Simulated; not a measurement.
# Real and imaginary parts of ε for GaAs

GaAs, cubic, space group F4̄3m (No. 216), a = 5.654 Å. The run used PBE and spin–orbit coupling, from independent transitions between the bands, on a mesh of 10 × 10 × 10 k-points, with Gaussian lines of 0.17 eV full width.

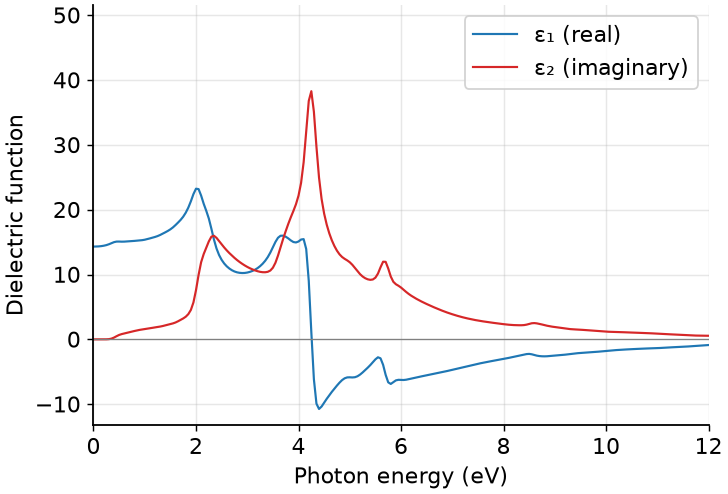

## Read from the plot

1. What refractive index does the plot give for light well below the gap?
2. At which photon energy is ε₂ largest?

## Answers

1. √14.31 = 3.78.
2. At 4.2 eV.

Weak waves in the curves can still stem from the k-mesh. Local fields are left out. Since PBE tends to underestimate gaps, a measured spectrum probably starts at higher energy, and what the run absorbs below the true gap is an error of the functional.

Values given without a source come from calculations.

Cost of the run (SCF and optical response, PBE, spin-orbit, GaAs, 2 atoms, k-mesh 7×7×7, cutoff 420 eV, dense mesh 10×10×10): 75 s of wall time on 4 threads of Arm Neoverse V1, shared host.
